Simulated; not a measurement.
# AlAs (singlet): the correlation ladder at distance Al1–As2 = 4.045 Å, cc-pVDZ, part 2 of 2

Gaussian basis; cc-pVDZ, core rule «outside noble gas», up to 19 orbitals frozen. Earlier steps stand in the parts before.

### Step 11. CASSCF and NEVPT2, 2 electrons in 2 orbitals

Input file in.yaml:

```yaml
crystal:
  periodic: [false, false, false]
  atoms:
    - {symbol: Al, position_ang: [0.000000, 0.000000, 0.000000]}
    - {symbol: As, position_ang: [0.000000, 0.000000, 4.045000]}
basis:
  gaussian: {orbitals: cc-pVDZ}
correlation: {method: sc_nevpt2, electrons: outside_noble_gas, active_space: {window: {electrons: 2, orbitals: 2}}}
```

Run with:

```sh
> dft run in.yaml --threads 1 --pin off --events-out ev --progress --plain --max-ram 2393MiB
```

Standard output, shortened:

```text
Functional definition: HF
  name "HF"
  cite "Fock, Z. Phys. 61, 126 (1930) doi:10.1007/BF01340294"
  parent pbe
[...]
511 factors; integrals over basis functions are off by at most 3.0e-4 eV
[...]
mean field -67373.53572770 eV, -2475.9317705701 hartree, gradient 1.5e-6 eV, S^2 0.000000; 6 other end points of the search recorded, 0 dependent functions left out; unrestricted orbitals would lower it
reference -67373.53572770 eV, -2475.9317705701 hartree; 23, 23 occupied and 22, 22 virtual orbitals, 511 factors
state -67374.40285102 eV, -2475.9636367645 hartree
state -67374.40285102 eV, -2475.9636367645 hartree; corrected -67377.15918612 eV, -2476.0649302113 hartree
state -67373.93712914 eV, -2475.9465218010 hartree
state -67373.93712914 eV, -2475.9465218010 hartree; corrected -67376.79202933 eV, -2476.0514374479 hartree
state -67374.40285102 eV, -2475.9636367645 hartree; corrected -67377.15918612 eV, -2476.0649302113 hartree
Total energy: -67377.15918612 eV, -2476.0649302113 hartree
```

It took 4 s on 1 thread of Arm Neoverse V1, shared host.

From the report: 4 determinants; active occupations 1.70, 0.30.

### Step 12. CASSCF and MRCISD+Q, 8 electrons in 8 orbitals

Input file in.yaml:

```yaml
crystal:
  periodic: [false, false, false]
  atoms:
    - {symbol: Al, position_ang: [0.000000, 0.000000, 0.000000]}
    - {symbol: As, position_ang: [0.000000, 0.000000, 4.045000]}
basis:
  gaussian: {orbitals: cc-pVDZ}
correlation: {method: fic_mrcisd_q, electrons: outside_noble_gas, active_space: {window: {electrons: 8, orbitals: 8}, shells: [{species: Al, l: s, shell: 3}, {species: Al, l: p, shell: 3}, {species: As, l: s, shell: 4}, {species: As, l: p, shell: 4}]}}
```

Same command.

Standard output, shortened:

```text
Functional definition: HF
  name "HF"
  cite "Fock, Z. Phys. 61, 126 (1930) doi:10.1007/BF01340294"
  parent pbe
[...]
834 factors; integrals over basis functions are off by at most 1.1e-7 eV
[...]
mean field -67373.53573950 eV, -2475.9317710038 hartree, gradient 2.4e-6 eV, S^2 0.000000; 6 other end points of the search recorded, 0 dependent functions left out; unrestricted orbitals would lower it
reference -67373.53573950 eV, -2475.9317710038 hartree; 23, 23 occupied and 22, 22 virtual orbitals, 834 factors
state -67375.72944717 eV, -2476.0123882739 hartree
contracted CI cycle   1: correlation 0.00000000 eV, 0.0000000000 hartree, residual 1.00e1 eV
contracted CI cycle   2: correlation -2.52493862 eV, -0.0927897827 hartree, residual 2.01e0 eV
contracted CI cycle   3: correlation -2.62588024 eV, -0.0964993189 hartree, residual 3.95e-1 eV
[...]
contracted CI cycle   8: correlation -2.63029292 eV, -0.0966614818 hartree, residual 2.97e-4 eV
contracted CI cycle   1: correlation 0.00000000 eV, 0.0000000000 hartree, residual 1.00e1 eV
contracted CI cycle   2: correlation -2.52493862 eV, -0.0927897827 hartree, residual 2.01e0 eV
contracted CI cycle   3: correlation -2.62588024 eV, -0.0964993189 hartree, residual 3.95e-1 eV
contracted CI cycle   4: correlation -2.63005704 eV, -0.0966528137 hartree, residual 9.22e-2 eV
contracted CI cycle   5: correlation -2.63028322 eV, -0.0966611256 hartree, residual 1.95e-2 eV
contracted CI cycle   6: correlation -2.63029228 eV, -0.0966614583 hartree, residual 4.91e-3 eV
contracted CI cycle   7: correlation -2.63029288 eV, -0.0966614804 hartree, residual 1.21e-3 eV
contracted CI cycle   8: correlation -2.63029292 eV, -0.0966614818 hartree, residual 2.97e-4 eV
state -67375.72944717 eV, -2476.0123882739 hartree; corrected -67378.56223675 eV, -2476.1164913708 hartree
Total energy: -67378.56223675 eV, -2476.1164913708 hartree
Checks for a lower state left out: starts, orbital_swaps
```

It took 8.5 s on 1 thread of Arm Neoverse V1, shared host.

From the report: 1,184 determinants; active occupations 2.00, 1.91, 1.73, 1.00, 1.00, 0.26, 0.05, 0.05.

### Step 13. CASSCF and NEVPT4(SD), 8 electrons in 8 orbitals

Input file in.yaml:

```yaml
crystal:
  periodic: [false, false, false]
  atoms:
    - {symbol: Al, position_ang: [0.000000, 0.000000, 0.000000]}
    - {symbol: As, position_ang: [0.000000, 0.000000, 4.045000]}
basis:
  gaussian: {orbitals: cc-pVDZ}
correlation: {method: fic_nevpt4_sd, electrons: outside_noble_gas, active_space: {window: {electrons: 8, orbitals: 8}, shells: [{species: Al, l: s, shell: 3}, {species: Al, l: p, shell: 3}, {species: As, l: s, shell: 4}, {species: As, l: p, shell: 4}]}}
```

Launched as before.

Standard output, shortened:

```text
Functional definition: HF
  name "HF"
  cite "Fock, Z. Phys. 61, 126 (1930) doi:10.1007/BF01340294"
  parent pbe
[...]
834 factors; integrals over basis functions are off by at most 1.1e-7 eV
[...]
mean field -67373.53573950 eV, -2475.9317710038 hartree, gradient 2.4e-6 eV, S^2 0.000000; 6 other end points of the search recorded, 0 dependent functions left out; unrestricted orbitals would lower it
reference -67373.53573950 eV, -2475.9317710038 hartree; 23, 23 occupied and 22, 22 virtual orbitals, 834 factors
state -67375.72944717 eV, -2476.0123882739 hartree
state -67375.72944717 eV, -2476.0123882739 hartree; corrected -67378.48175539 eV, -2476.1135337354 hartree
Total energy: -67378.48175539 eV, -2476.1135337354 hartree
Checks for a lower state left out: starts, orbital_swaps
```

It took 8 s on 1 thread of Arm Neoverse V1, shared host.

From the report: 1,184 determinants; active occupations 2.00, 1.91, 1.73, 1.00, 1.00, 0.26, 0.05, 0.05.

### Step 14. CASSCF and NEVPT2, 8 electrons in 8 orbitals

Input file in.yaml:

```yaml
crystal:
  periodic: [false, false, false]
  atoms:
    - {symbol: Al, position_ang: [0.000000, 0.000000, 0.000000]}
    - {symbol: As, position_ang: [0.000000, 0.000000, 4.045000]}
basis:
  gaussian: {orbitals: cc-pVDZ}
correlation: {method: sc_nevpt2, electrons: outside_noble_gas, active_space: {window: {electrons: 8, orbitals: 8}, shells: [{species: Al, l: s, shell: 3}, {species: Al, l: p, shell: 3}, {species: As, l: s, shell: 4}, {species: As, l: p, shell: 4}]}}
```

Launched as before.

Standard output, shortened:

```text
Functional definition: HF
  name "HF"
  cite "Fock, Z. Phys. 61, 126 (1930) doi:10.1007/BF01340294"
  parent pbe
[...]
834 factors; integrals over basis functions are off by at most 1.1e-7 eV
[...]
mean field -67373.53573950 eV, -2475.9317710038 hartree, gradient 2.4e-6 eV, S^2 0.000000; 6 other end points of the search recorded, 0 dependent functions left out; unrestricted orbitals would lower it
reference -67373.53573950 eV, -2475.9317710038 hartree; 23, 23 occupied and 22, 22 virtual orbitals, 834 factors
state -67375.72944717 eV, -2476.0123882739 hartree
state -67375.72944717 eV, -2476.0123882739 hartree; corrected -67377.83185731 eV, -2476.0896504215 hartree
Total energy: -67377.83185731 eV, -2476.0896504215 hartree
Checks for a lower state left out: starts, orbital_swaps
```

Run time: 7 s. Hardware: 1 thread of Arm Neoverse V1, shared host.

From the report: 1,184 determinants; active occupations 2.00, 1.91, 1.73, 1.00, 1.00, 0.26, 0.05, 0.05.

### Step 15. Natural occupations

Natural occupations of the CASSCF valence state about the gap (report; correlated orbitals 1 to 8): 1.999, 1.908, 1.730, 0.998, 0.998, 0.265, 0.051, 0.051. The count of effectively unpaired electrons, Σ n²(2 − n)², is 2.48; a single determinant of this spin has 0.

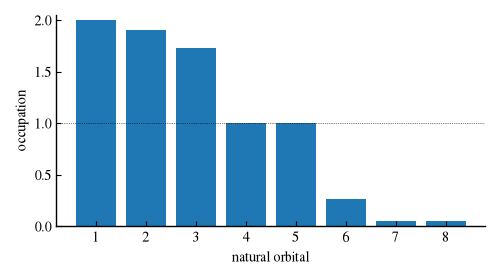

Natural occupations of the CASSCF valence state.

### Step 16. Misses and costs

No level here is safe as a reference; RCCSDT(Q) serves as a yardstick only. Rows without a time come out of other runs: HF, MP2 and CCSD of CCSD(T), CCSDT of CCSDT(Q), CASSCF and MRCISD of the multireference runs.

Differences are taken before rounding.

| method | energy from the lowest RHF (kcal/mol) | from RCCSDT(Q) (kcal/mol) | time |
| --- | --- | --- | --- |
| RHF | 0.00 | +116.11 |  |
| UHF | -49.89 | +66.22 |  |
| RMP2 | -75.16 | +40.95 |  |
| UMP2 | -100.61 | +15.49 |  |
| CISD | -90.63 | +25.48 | 1.7 s |
| RCCSD | -102.97 | +13.13 |  |
| UCCSD | -129.13 | -13.02 |  |
| RCCSD(T) | -110.45 | +5.66 | 9 s |
| UCCSD(T) | -135.89 | -19.79 | 41 s |
| BCCD(T) | -110.05 | +6.05 | 9 s |
| RCCSDT | -114.21 | +1.90 |  |
| UCCSDT | -148.73 | -32.62 |  |
| RCCSDT(Q) | -116.11 | 0 | 13 s |
| UCCSDT(Q) | -154.88 | -38.77 | 73 s |
| RCCSDTQ | -115.82 | +0.29 | 2.1 min |
| CASSCF pair | -20.00 | +96.11 |  |
| NEVPT2 pair | -83.56 | +32.55 | 4 s |
| MRCISD pair | -99.37 | +16.74 |  |
| MRCISD+Q pair | -110.92 | +5.18 | 4.3 s |
| CASSCF valence | -50.59 | +65.52 |  |
| NEVPT2 valence | -99.07 | +17.03 | 7 s |
| NEVPT4(SD) valence | -114.06 | +2.05 | 8 s |
| MRCISD valence | -111.24 | +4.86 |  |
| MRCISD+Q valence | -115.91 | +0.19 | 8.5 s |

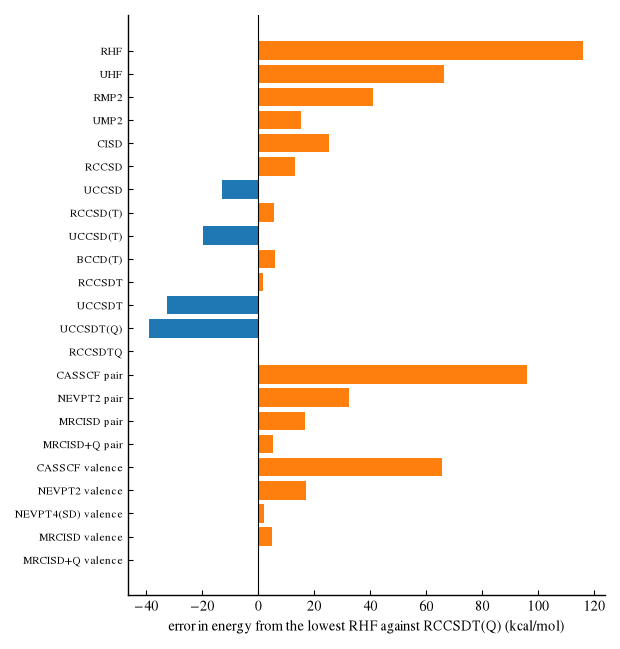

Error of each method against RCCSDT(Q).

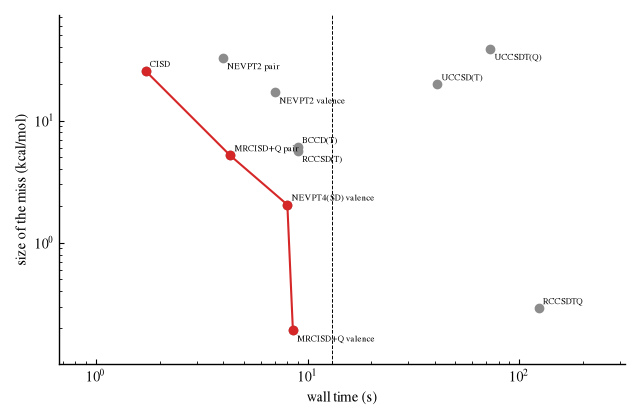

Accuracy for the time spent; red marks the levels that beat every quicker one drawn (of those quicker than the yardstick), and the dashed line is the time of RCCSDT(Q). Times are from a shared host.

The program flags UCCSD(T), RCCSDT(Q), UCCSDT(Q), RCCSDTQ as in doubt (see the logs), so the zero of the table is itself unsure.

### Step 17. Summary of results

What follows sums up all 2 parts.

```
                      quantity            value
RCCSDT(Q) below the RHF energy       -5.0348 eV
           RMP2 from RCCSDT(Q)  +40.95 kcal/mol
           UMP2 from RCCSDT(Q)  +15.49 kcal/mol
          RCCSD from RCCSDT(Q)  +13.13 kcal/mol
       RCCSD(T) from RCCSDT(Q)   +5.66 kcal/mol
       UCCSD(T) from RCCSDT(Q)  -19.79 kcal/mol
      UCCSDT(Q) from RCCSDT(Q)  -38.77 kcal/mol
    NEVPT2 pair from RCCSDT(Q)  +32.55 kcal/mol
  MRCISD+Q pair from RCCSDT(Q)   +5.18 kcal/mol
 NEVPT2 valence from RCCSDT(Q)  +17.03 kcal/mol
                 T1 diagnostic            0.049
effectively unpaired electrons             2.48
```

In words: RCCSD(T) lands +5.66 kcal/mol from the yardstick (4.9 % of the correlation energy). CCSD(T) misses by +5.66 kcal/mol on the restricted determinant and by -19.79 kcal/mol on the unrestricted one; the two need not hold the same state or core. The occupations show strong static correlation (2.5 unpaired electrons where one determinant has 0). Warnings: restricted reference is unstable; spin contamination; large T1 diagnostic.
